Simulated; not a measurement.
# Charge state +3 of V_N in AlN (F-43m), part 2 of 2

Wanted: the geometry of V_N at charge +3 in AlN (F-43m), and the states that it brings. We take a cell of 64 host atoms with 1 N taken out.

Plane-wave PAW DFT, r2SCAN; relaxation and single points of a defect supercell at fixed charge in a uniform background.

So far: The starting structure; Relaxing the atoms, r2SCAN.

### Step 2. Relaxing the atoms, r2SCAN (continued)

Level of this step: plane-wave PAW DFT, r2SCAN; relaxation of all atoms of a defect supercell at fixed charge in a uniform background; PAW set soft_1.

Step by step:

```tsv
step	energy less that of the first step (eV)	largest force component (eV/Å)
1	0.0000	1.8422
2	-2.1068	1.9022
3	-4.1765	0.6640
4	-4.4804	0.3423
5	-4.5391	0.1059
6	-4.5429	0.0171
7	-4.5429	0.0171
```

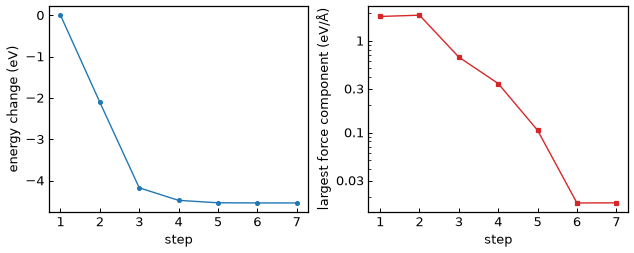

Energy and largest force along the relaxation.

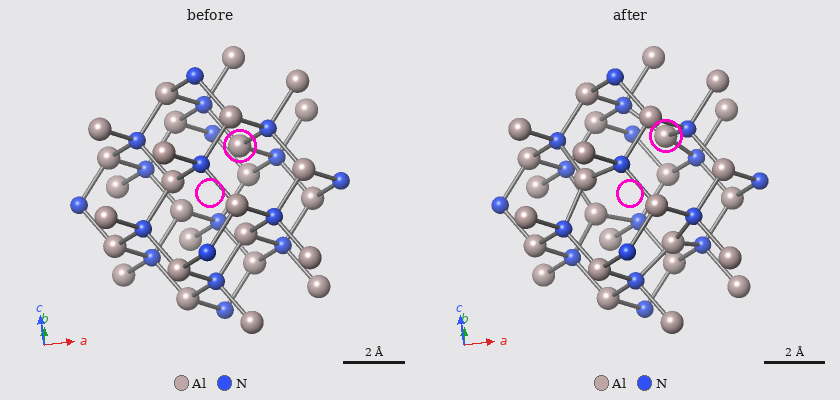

Before and after: the atoms that start within 5 Å of the centre. Al56, which moves most, is ringed if it is among them. A ring with no atom in it marks the empty centre.

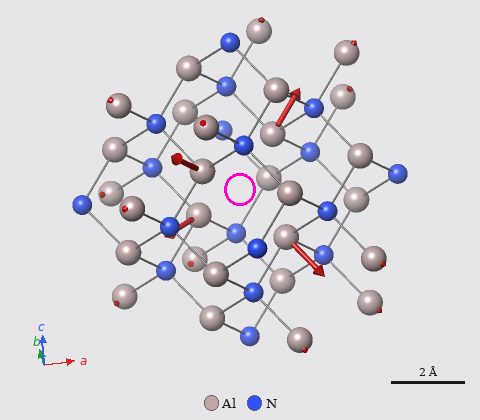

Displacements in the relaxation from the typed sites near the centre, exaggerated; the longest in the cell stands for 0.41 Å. A ring marks the centre wherever it is empty.

The atoms that moved most (Å, from the sites as typed, ahead of the random displacement):

```tsv
atom	dx	dy	dz	length
Al56	0.235	0.235	-0.235	0.407
Al33	0.234	-0.235	0.234	0.406
Al11	-0.234	0.235	0.234	0.406
Al18	-0.233	-0.234	-0.234	0.404
Al59	0.031	0.015	-0.031	0.046
Al57	0.015	0.031	-0.031	0.046
Al58	0.031	0.030	-0.015	0.046
Al16	-0.030	-0.030	-0.014	0.044
```

The largest force component ends at 0.0171 eV/Å, within the tolerance of 0.02 eV/Å. The energy fell by 4.54 eV, counted from the randomly displaced start.

The atoms nearest to the centre after the run:

```tsv
atom	distance (Å)
Al11	2.297
Al18	2.298
Al33	2.298
Al56	2.299
N36	3.095
N45	3.095
N14	3.096
N30	3.096
N13	3.096
N52	3.096
N5	3.096
N7	3.097
N37	3.097
N20	3.098
N6	3.098
N22	3.098
```

### Step 3. Single point on the relaxed structure

Defect states can disperse in a cell of this size, so the energy is taken again at a 2×2×2 shifted mesh, on the relaxed structure. This run also reports how far each state near the gap is spread.

The sampling is now a 2×2×2 shifted mesh.

Contents of qp3.point/input.yaml:

```yaml
crystal:
  checkpoint: "../qp3.relax_smeared.run"
  host: checkpoint
total_charge: 3
basis:
  ecutwfc: 500
  xc_grid: 2
hamiltonian:
  xc: r2scan
  pseudopotentials: { kind: paw, paw: { folder: soft_1 } }
kpoints:
  mp_grid: { grid: [2, 2, 2], shift: [0.5, 0.5, 0.5] }
scf:
  occupations: { method: fermi_dirac, width: 0.01 }
  max_iter: 80
output:
  forces: true
  eigenvalues: true
  charged_corrections:
    epsilon: 4.64
    static_epsilon: 8.51
    defect_position: [0.375, 0.375, 0.375]
  eigenstates: { localisation: true }
  populations: true
  band_densities: [{ bands: [v1, v1] }, { bands: [c1, c1] }]
  write_density: true
  write_potential: true
  volumetric_format: npy
  elf: true
checkpoint:
  read: "../qp3.relax_smeared.run"
  write: "../qp3.point.run"
  compress: false
  write_wavefunctions: false
  write_every: 100000
```

Started as:

```sh
> dft run input.yaml --threads 4 --pin off --max-ram 7536MiB --backend cpu --events-out ev --progress --plain --runs-dir out
```

Numbers of over 12 decimals in the logs are rounded to 6 here.

Log:

```text
[...]
crystal.checkpoint: the structure is that of <dir>, a `relax` run, at its step 7: its result, under r2scan at a charge of 3 e; 63 atoms read, 0 with a starting moment; crystal.structure_sha256 for this input is
[...]
Crystal: 63 atoms, lattice volume = 667.380 Å³
Basis set: ecut = 500 eV, 16879 PW (Γ), exchange–correlation on 128×128×128 points (8 copies of the dense FFT grid, shifted against one another)
Bands: 187, of which v1, the nominal top of the filled ones, is band 124 counted from 1 (123 counted from 0)
Symmetry: 1 space group operations
[...]
k-points: 4 of 8 (time reversal used)
[...]
SCF iter   6: F=-29344.919695 eV  HF=-29344.919695 eV  |F-HF|=2.69e-9  |Δ(HF+E_count)|=   8.75e-8  Δρ=2.12e-6  dr2=2.92e-8  dr2_τ=1.15e-9  ethr=4.03e-11  ⟨swp⟩=14.2  Hψ=5666  notcnv=0
SCF 1 converged in 6 iterations: F = -29344.919695 eV  dr2 = 2.92e-8
[...]
SCF converged after 6 iterations
Free energy (F): -29344.919695 eV
[...]
Internal energy: -29344.919695 eV  (E = F + TS)
E sigma→0 (E₀):  -29344.919695 eV
Fermi energy:    7.624687 eV
[...]
--- Forces (eV/Å), atoms counted from 1 ---
  atom   1  Al    -0.00886425    -0.01991172     0.01320118
  atom   2  Al    -0.00975376    -0.02360128     0.02060872
  [... 8 atoms left out ...]
  atom  11  Al    -0.00858251    -0.03708150     0.01386262
  [... 1 atom left out ...]
  atom  13  N      0.01343618     0.01005169    -0.02416664
  atom  14  N     -0.00036996     0.00422197    -0.01375645
  [... 3 atoms left out ...]
  atom  18  Al    -0.01901105    -0.01765661     0.03043482
  [... 11 atoms left out ...]
  atom  30  N     -0.00927949     0.02279819    -0.02939472
  [... 2 atoms left out ...]
  atom  33  Al    -0.03331147    -0.00953391     0.00602702
  [... 2 atoms left out ...]
  atom  36  N      0.01622858     0.01391541    -0.01196452
  [... 8 atoms left out ...]
  atom  45  N      0.02032199     0.01826556    -0.00719352
  [... 6 atoms left out ...]
  atom  52  N      0.02180217    -0.00155270    -0.02485417
  [... 3 atoms left out ...]
  atom  56  Al    -0.00776867    -0.00846295     0.01749529
  [... 7 atoms left out ...]
  max |Σ_I F_I| component: 2.96e-3 eV/Å
--- Charged-cell corrections in eV (Makov–Payne, q = +3.000 e, ε = 4.640 of the electrons, 8.510 with the ions) ---
[...]
E_corr1          = +4.534125  (monopole, q²α_M/2εL)
  F Makov-Payne    = n/a  (the rows are of the electrons' constant alone; dft place-levels tells what screens the charge)
[...]
--- Band table (eV) ---
[...]
[... further k-points left out ...]
--- Löwdin populations: 63 sites ---
  site symbol       q [e]
     0     Al      1.8632
     1     Al      1.8489
  [... 8 atoms left out ...]
    10     Al      1.8327
  [... 1 atom left out ...]
    12      N      6.0171
    13      N      6.0172
  [... 3 atoms left out ...]
    17     Al      1.8329
  [... 11 atoms left out ...]
    29      N      6.0168
  [... 2 atoms left out ...]
    32     Al      1.8326
  [... 2 atoms left out ...]
    35      N      6.0172
  [... 8 atoms left out ...]
    44      N      6.0169
  [... 6 atoms left out ...]
    51      N      6.0169
  [... 3 atoms left out ...]
    55     Al      1.8332
  [... 7 atoms left out ...]
  spilling = 0.007864 (of n_electrons = 248.000000)
--- Band densities, each state counted as filled ---
  window                                       electrons  max residual (eV)  cut levels
  bands: [v1, v1]                               2.000000             2.4e-9           1
  bands: [c1, c1]                               2.000000             1.8e-4           0
```

It took 47 s on 4 threads of Arm Neoverse V2, shared host; peak memory 3 GiB.

Reading the cycles: dr2 is the Hartree energy of the density residual (eV), the measure of convergence; HF is the Harris–Foulkes estimate of the energy, which meets the free energy F at convergence.

Under r2SCAN at a 2×2×2 shifted mesh the largest force component on this structure is 0.05 eV/Å.

From eigenstates.tsv, first k-point; energies on the run's zero. The participation number counts the atoms that a state is spread over, of 63; bands count from 0.

```tsv
spin	band	energy (eV)	occupation	participation	largest share on	share
both	118	6.093	2.00	33.2	N60	0.06
both	119	6.337	2.00	32.5	N29	0.05
both	120	6.351	2.00	28.7	N63	0.08
both	121	6.352	2.00	28.7	N63	0.09
both	122	6.458	2.00	29.5	N63	0.08
both	123	6.458	2.00	29.5	N63	0.08
both	124	8.782	0.00	11.2	Al18	0.14
both	125	10.949	0.00	46.5	Al56	0.06
both	126	11.497	0.00	55.5	Al11	0.04
both	127	11.498	0.00	55.5	Al18	0.04
both	128	11.741	0.00	16.3	Al56	0.20
```

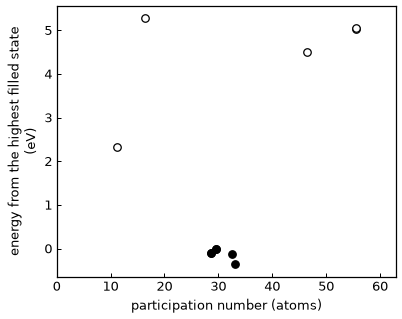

States next to the filling edge at the first k-point: energy against spread. Filled marks are occupied, open marks empty.

Under r2SCAN at the first k-point of a 2×2×2 shifted mesh, the highest filled state is spread over 29 of 63 atoms, and the lowest empty one, 2.32 eV above it, is spread over 11 of 63 atoms.

Valence electrons by atom (Löwdin), nearest atoms first, with the excess over far atoms of the same element, which can also hold differences between inequivalent host sites (the log counts sites from 0):

```tsv
atom	distance from the centre (Å)	electrons	excess
Al11	2.30	1.833	-0.031
Al18	2.30	1.833	-0.031
Al33	2.30	1.833	-0.031
Al56	2.30	1.833	-0.030
N36	3.09	6.017	-0.008
N45	3.10	6.017	-0.008
N14	3.10	6.017	-0.008
N30	3.10	6.017	-0.008
```

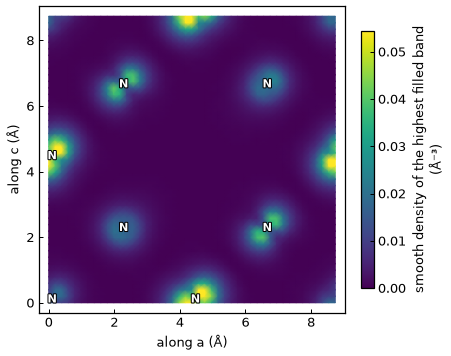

Smooth density of the highest filled band in the ac plane at fractional y = 0.375, through the centre, with atoms of N within 0.45 Å of it.

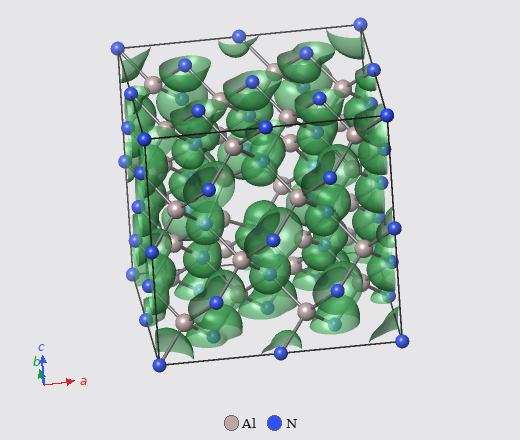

Surface of smooth density of the highest filled band = 0.0057 Å⁻³, which holds about 70 % of the integral of its size. Bonds to atoms that aren't drawn are left out.

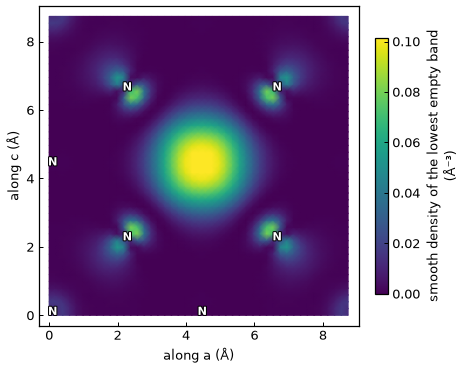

Smooth density of the lowest empty band in the ac plane at fractional y = 0.375, through the centre, with atoms of N within 0.45 Å of it.

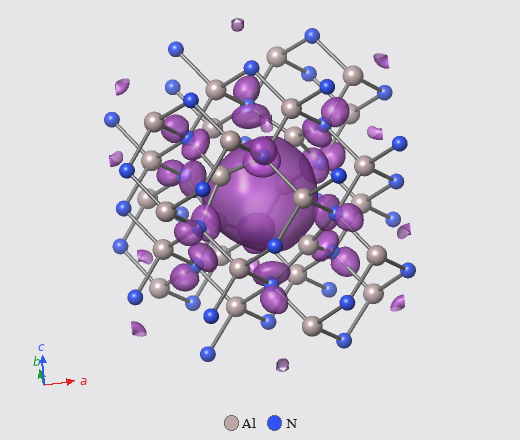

Surface of smooth density of the lowest empty band = 0.013 Å⁻³, which holds about 70 % of the integral of its size. Atoms within 5.5 Å of the centre are drawn.

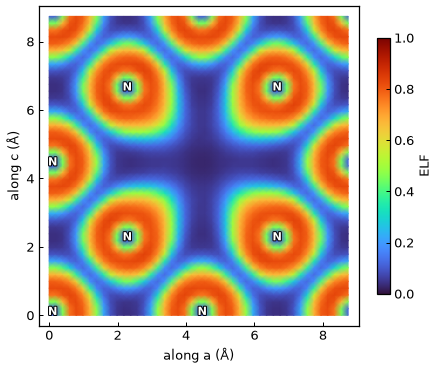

ELF in the ac plane at fractional y = 0.375, through the centre, with atoms of N within 0.45 Å of it. It is the smooth field of the valence electrons, not physical close to the nuclei.

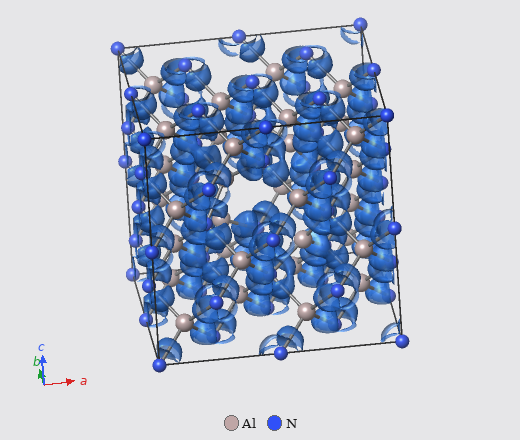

Surface of ELF = 0.82. Bonds to atoms that aren't drawn are left out.

From the caveats of place-levels on the r2SCAN run of this state at a 2×2×2 shifted mesh, each cut to its opening words:

- charge +3: it parts from the run at its places by a charge that spreads by about 1.6 Å along one vector (1.5 Å or more is wide), by its potential at epsilon 4.64, taken [...]

### Step 4. Summary of results

```yaml
charge: +3
total_moment: none, the run has no spin polarisation
energy_gained_in_the_first_finished_relaxation_of_this_state_as_set_up: 4.54 eV, from the randomly displaced start
largest_displacement_from_the_ideal_sites: 0.41 Å
atoms_nearest_to_the_centre: Al 2.30, Al 2.30, Al 2.30, Al 2.30, N 3.09, N 3.10, N 3.10, N 3.10, N 3.10, N 3.10, N 3.10, N 3.10, N 3.10, N 3.10 Å
highest_filled_state_at_the_first_k_point: spread over 29 of 63 atoms
lowest_empty_state_at_the_first_k_point: 2.32 eV above it, spread over 11 of 63 atoms
```

What this shows: At charge +3 the cell relaxes by 4.54 eV from its start (a figure that depends in part on that start) in its first finished relaxation; after the last one (r2SCAN) atoms stand up to 0.41 Å from the ideal sites; at the first k-point the highest filled state is spread over 29 of 63 atoms and the lowest empty one lies 2.32 eV above it. place-levels (r2SCAN) holds charge +3 at 0 μB (lowest) and 2 μB (1.06 eV over the lowest), and puts (+3/+2) at 0.09 eV above the valence top, with a gap of 3.93 eV. The energy fell by 4.543 eV from the randomly displaced start; against the sites as typed, Al56 ends farthest off, by 0.41 Å. Against a neutral run at the same places, place-levels reads the difference in charge as wide (1.59 Å where it is widest against the cell, wide from 1.51 Å); the carrier so read can be that of either run. Fixed occupations did not converge here, and a width of 0.01 eV did. Limits: the images are only 8.7 Å apart; r2SCAN makes the gap too small and tends to spread out bound carriers.

[Logs are printed without paths, hosts, clocks, repeated set-up lines and the standing remarks that a program may print on its own settings, such as how far it seeks lower states.]

[Hosts, paths, dates, database ids (printed as entryN), source tags and the programs' standing remarks are cut or masked in the printed files.]

[A defect's name tells the site on which it was built; relaxed atoms can leave that site.]

[For some hosts the program warned that the k-mesh of the response run may be too coarse for force constants and the static dielectric constant; such warnings are not shown here.]
